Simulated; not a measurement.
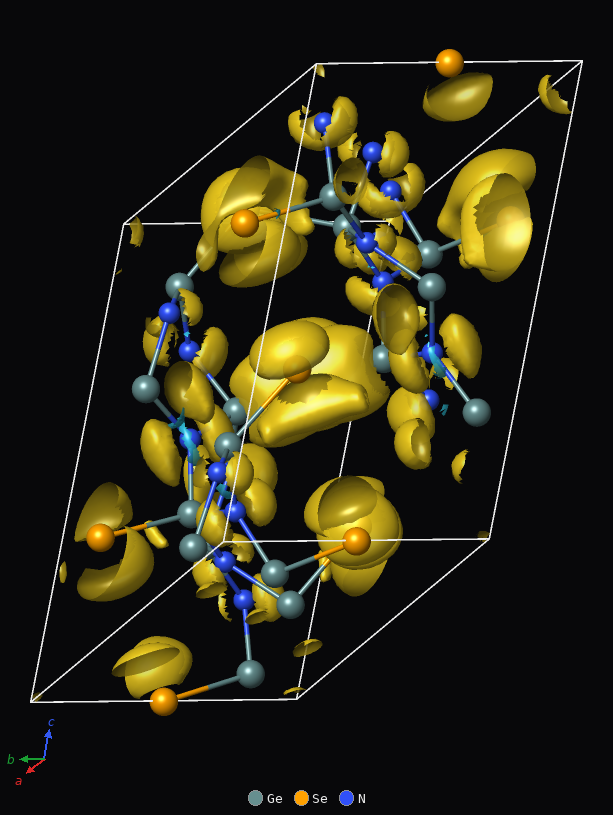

A selenium vacancy in Ge2SeN2 (40-site supercell, charge +2 at the neutral defect's positions). Change of density from the neutral defect, for each electron removed, positive where density is lost: yellow surfaces at +0.003 and cyan ones at −0.003 1/Å³, in the supercell (defect at the centre) seen at an oblique angle (the regions close to the nuclei are left out). Cores are masked to 0.8 Å (Ge), 0.8 Å (Se) and 0.6 Å (N).

Host space group Cmc2_1; k mesh 2×2×2, Gaussian smearing of 0.05 eV; spin-polarised; the charge is compensated by a uniform background, with no correction for the cell's size. The host cell comes from a database of computed structures, not from a measurement. Periodic copies of the defect are only 8.2 Å apart, so its states may overlap. The defect started at one place with small seeded moments; other sites and spin states weren't tried.

All numbers below come from an electronic-structure code, DFT PBE, scalar-relativistic, plane waves, PAW.

In a PAW calculation such maps are meaningful between the atoms, not at the nuclei.

Q: Where does the charge come from or go?

A: The map is the change of the whole density, so it holds the host's screening as well as the carrier: about 10 % of it stands above the even share that like atoms far from the site hold, and about 15 % lies on the four atoms within 3.1 Å of the site, out of 39. The largest shares are on two Se atoms 5.2 Å from the site (15 % together), two Se atoms 4.4 Å from the site (15 % together), one Se atom 5.9 Å from the site (under 10 %) and one Se atom 3.6 Å from the site (under 10 %).
- Shares are sums over atomic cells sized by the Bader volumes.
- The moment goes from 0.0 to 1.1 μB; a value that isn't whole means levels partly filled under the smearing.

Run times: 5 min (charged defect), 23 s (perfect supercell) and 4 min (neutral defect), on 4 threads of Arm Neoverse V1, on a shared host.
